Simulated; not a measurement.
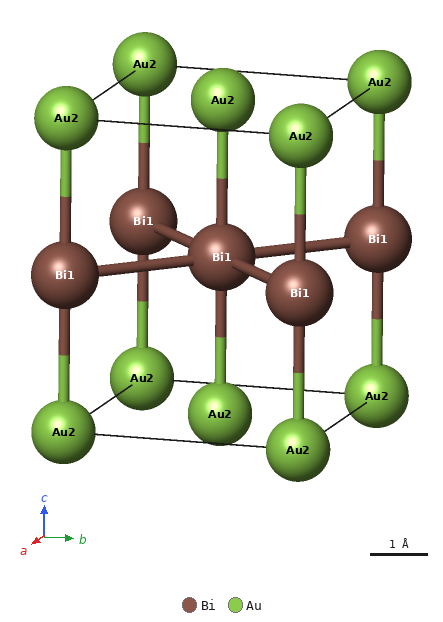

Fig. 1: The structure (ball-and-stick view of the cell 2 times as large as that of the calculation, set on its symmetry axes, seen slightly off an axis; atoms are numbered from 1 in the order of the input). Near neighbours in the crystal (not all of them lie inside the picture): Bi has 2 Au at 2.85 Å and 4 Bi at 3.13 Å; Au has 2 Bi at 2.85 Å.

Single-point calculation of BiAu

BiAu (2 atoms in the cell), computed with DFT PBE, scalar-relativistic, plane waves, PAW, no spin polarisation.

The structure derives from a Materials Project entry. It belongs to a series of runs on one base structure; here: input drawn at random. Figures and captions count atoms from 1; the log counts them from 0 in places.

### Log
```
Engine: dft, x86_64-unknown-linux-gnu
Pseudopotentials: kind: paw
Pseudopotential: Bi, paw, valence charge 15, recommended cutoff 420 eV (normal), Bi.paw
Pseudopotential: Au, paw, valence charge 19, recommended cutoff 420 eV (normal), Au.paw
Functional definition: PBE
  parameter kappa = 0.804
  parameter beta = 0.06672455060314922
  exchange = pbe_x(kappa = kappa, mu = beta*pi^2/3)
  correlation = pbe_c(beta = beta)
Crystal: 2 atoms, lattice volume = 55.816 Å³
Basis set: ecut = 420 eV, 1081 PW (Γ), exchange–correlation on 48×48×80 points (8 copies of the dense FFT grid, shifted against one another)
Bands: 21, of which v1, the nominal top of the filled ones, is band 17 counted from 1 (16 counted from 0)
Symmetry: 4 space group operations
Space group: C2/m (ITA 12), of the structure as read, at distance tolerance 3.8e-5 Å
k-points: 47 of 144
Non-local potential: Bi, projectors of the file, l = 0: 2, l = 1: 2, l = 2: 2, l = 3: 2
Non-local potential: Au, projectors of the file, l = 0: 3, l = 1: 2, l = 2: 2, l = 3: 1
PAW form: soft (Blöchl's): semilocal exchange-correlation on the pseudo side does not see the compensation charge
PAW one-centre angular grid: Bi, 590 points (default); XC on 64 Gauss nodes
PAW one-centre angular grid: Au, 590 points (default); XC on 64 Gauss nodes
Initial density: superposition of atomic densities (neutral atoms: chi_scale 0, normalization atom), corrected by the library's trained network
Initial wavefunctions: pseudopotential atomic-orbital guess
Functional: x = pbe(κ = 0.804, μ = 0.2195149727645171), c = pbe(β = 0.06672455060314922)
SCF iter   1: F=—  HF=-25545.554794 eV  |F-HF|=—  |Δ(HF+E_count)|=         —  Δρ=3.81e-3  dr2=1.86e-2  ethr=1.77e-3  ⟨swp⟩=4.8  Hψ=3962  notcnv=0
preconditioner: auto → none  [insulator: Δε(μ)=0.219 eV  Ē_g=15.797 eV  σ=0.220 eV  W_gap=0.56  n_scr=16 (ndim 8)  ℏωp=25.3 eV  f_vac=0.015  D(μ)=0.32/eV (n_scr^D=0)  ε∞_Penn≈3.6]
SCF iter   2: F=—  HF=-25545.554915 eV  |F-HF|=—  |Δ(HF+E_count)|=   1.21e-4  S|Δr|=    0.00e0  Δρ=3.34e-3  dr2=1.68e-2  ethr=5.46e-5  ⟨swp⟩=2.1  Hψ=1652  notcnv=0
preconditioner: auto → LDOS  [metal: Δε(μ)=0.076 eV  Ē_g=15.800 eV  σ=0.220 eV  W_gap=0.28  n_scr=16 (ndim 8)  ℏωp=25.3 eV  f_vac=0.015  D(μ)=0.48/eV (n_scr^D=2)  β→1.0]
SCF iter   3: F=—  HF=-25545.551247 eV  |F-HF|=—  |Δ(HF+E_count)|=   3.67e-3  S|Δr|=    0.00e0  Δρ=6.46e-4  dr2=2.48e-4  ethr=4.94e-5  ⟨swp⟩=2.0  Hψ=1264  notcnv=0
SCF iter   4: F=—  HF=-25545.551220 eV  |F-HF|=—  |Δ(HF+E_count)|=   2.72e-5  S|Δr|=    0.00e0  Δρ=1.36e-4  dr2=4.34e-6  ethr=7.31e-7  ⟨swp⟩=2.0  Hψ=1321  notcnv=0
SCF iter   5: F=—  HF=-25545.551203 eV  |F-HF|=—  |Δ(HF+E_count)|=   1.67e-5  S|Δr|=    0.00e0  Δρ=4.10e-5  dr2=3.97e-7  ethr=1.28e-8  ⟨swp⟩=2.5  Hψ=1698  notcnv=0
SCF iter   6: F=-25545.551204 eV  HF=-25545.551204 eV  |F-HF|=2.06e-8  |Δ(HF+E_count)|=   6.46e-7  S|Δr|=    0.00e0  Δρ=5.53e-6  dr2=9.77e-9  ethr=2.94e-10  ⟨swp⟩=7.1  Hψ=4921  notcnv=0
SCF 1 converged in 6 iterations: F = -25545.551204 eV  dr2 = 9.77e-9
  greatest PAW one-centre occupation: 1.000 electrons in one spin orbital (limit 2), on the Au atom at site 1 (counted from 0), in its partial waves of l = 0
```

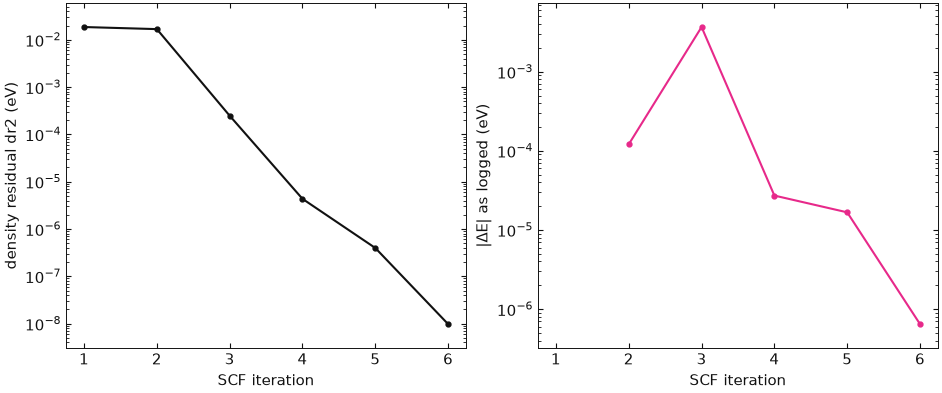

Fig. 2: Convergence of the self-consistent field: density residual dr2 and size of the energy change against the SCF iteration. The residual falls at every step.

```
SCF converged after 6 iterations
Stability not checked: this state was not tested for a lower state beside it, because cold or Methfessel-Paxton smearing, or corrected tetrahedra, fill the levels in a way that the test cannot read (fill_not_monotonic; see scf.lower_state_search)
Free energy (F): -25545.551204 eV
Harris-Foulkes:  -25545.551204 eV  (|F-HF|=2.06e-8)
Internal energy: -25545.553975 eV  (E = F + TS)
E sigma→0 (E₀):  -25545.551897 eV
Entropy (-TS):   0.002771 eV (1.386 meV/atom)
Fermi energy:    11.834318 eV
--- Per-component energies (eV) ---
  E_band       = -436.952802
  E_kinetic    = 907.597744
  E_local      = -3962.460642  (includes V_loc(G=0)·N_el)
  E_nonlocal   = 634.119951
  E_hartree    = 1525.606199
  E_xc         = -378.445982
  E_vxc        = -418.267173  (∫ρ·V_xc dr)
  E_paw        = -20370.680529  (= ΣΔE_a)
  E_vpaw       = -649.158377  (= ΣTr[D̂ρ^β])
  E_aug_tail   = 0.000994  (compensation charges beyond the density's cutoff)
  E_ewald      = -3901.291711
  E_smearing   = 0.002771  (= −TS)
  E_closure    = -0.000000  (closes the sum)
  Σ components = -25545.551204   (vs F -25545.551204, Δ=0.00e0)
--- Forces (eV/Å), atoms counted from 1 ---
  atom   1  Bi     0.00000000     0.00000000     0.00000000
  atom   2  Au     0.00000000     0.00000000     0.00000000
  max |Σ_I F_I| component: 0.00e0 eV/Å
--- Stress (GPa, compression-positive) ---
        1.321968       0.000000      -0.006824
        0.000000       1.542000       0.000000
       -0.006824       0.000000      -1.290787
  P = ⅓ Tr σ = 0.5244 GPa (5.244 kbar)
--- Band table (eV; the first three rows and the last of 47) ---
  k-point 0: bands = ["-92.9642", "-44.5754", "-44.3177", "-44.3155", "-11.1312", "-10.9537", "-10.7219", "-10.7216", "-10.6715", "-1.0431", "6.9178", "7.5259", "8.3671", "8.9225", "8.9275", "9.1513", "9.5983", "16.4006", "16.4404", "21.0411", "21.5853"]
  k-point 1: bands = ["-92.9642", "-44.5755", "-44.3177", "-44.3155", "-11.1312", "-10.9467", "-10.7215", "-10.7212", "-10.6715", "-0.9376", "6.2058", "7.2568", "7.5250", "8.8863", "8.8920", "9.5980", "11.8229", "16.6122", "16.6511", "19.1475", "21.1238"]
  k-point 2: bands = ["-92.9642", "-44.5756", "-44.3177", "-44.3155", "-11.1312", "-10.9398", "-10.7210", "-10.7207", "-10.6715", "-0.8220", "5.4420", "7.1712", "7.5241", "8.8508", "8.8570", "9.5978", "15.1844", "15.6330", "16.8436", "16.8868", "20.8649"]
  k-point 46: bands = ["-92.9621", "-44.5692", "-44.3564", "-44.3534", "-10.9474", "-10.8451", "-10.8425", "-10.7099", "-10.5096", "3.7991", "7.4090", "7.5439", "7.5892", "7.7064", "10.1943", "10.2068", "10.2979", "13.3626", "15.1442", "15.2978", "15.7688"]
```

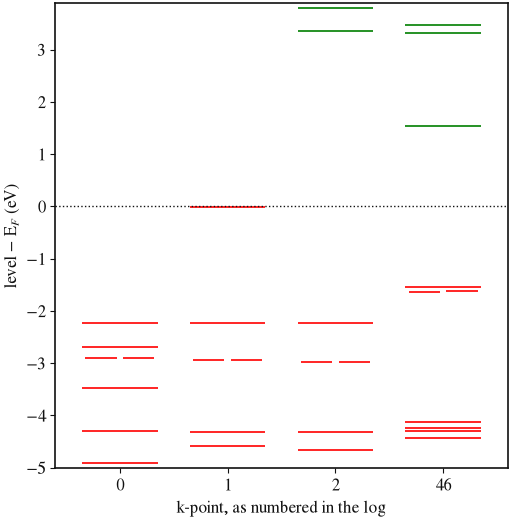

Fig. 3: Kohn–Sham levels near the Fermi level (dotted) at the few k-points that the log prints; levels within 0.02 eV of each other stand side by side. The system is metallic on the full mesh.

This output came from the following input.

### Input
```yaml
crystal:
  lattice:
    - [2.2231616056, -2.200952, 0.0]
    - [2.2231616056, 2.200952, 0.0]
    - [-0.1656758554, 0.0, 5.703555962]
  atoms:
    - { symbol: Bi, position: [0.0, 0.0, 0.5] }
    - { symbol: Au, position: [0.0, 0.0, 0.0] }
basis:
  ecutwfc: 420
kpoints:
  mp_grid: { grid: [6, 6, 4] }
hamiltonian:
  xc: pbe
scf:
  occupations: { method: methfessel_paxton, width: 0.22 }
output:
  forces: true
  stress: true
  eigenvalues: true
```

Launched with:
```bash
dft run input.yaml --threads 1 --pin off --max-ram 1331MiB --backend cpu --events-out ev --progress --plain --runs-dir out
```

### Key numbers

| quantity | value |
| --- | --- |
| outcome | converged |
| space group (tolerance 0.01 Å) | C2/m (12) |
| electrons treated | 34 |
| free energy | −25545.5512 eV |
| Fermi energy | 11.834 eV |
| gap on the k-point mesh | none (metallic) |
| pressure | 0.52 GPa |
| largest force (length of the vector) | under 0.001 eV/Å |
| hardware | 1 thread of an x86-64 CPU, shared host |
| wall time | 5.6 s |
| peak memory | 0.37 GiB |

### Notes

Spin–orbit coupling is left out, which matters for Au and Bi.
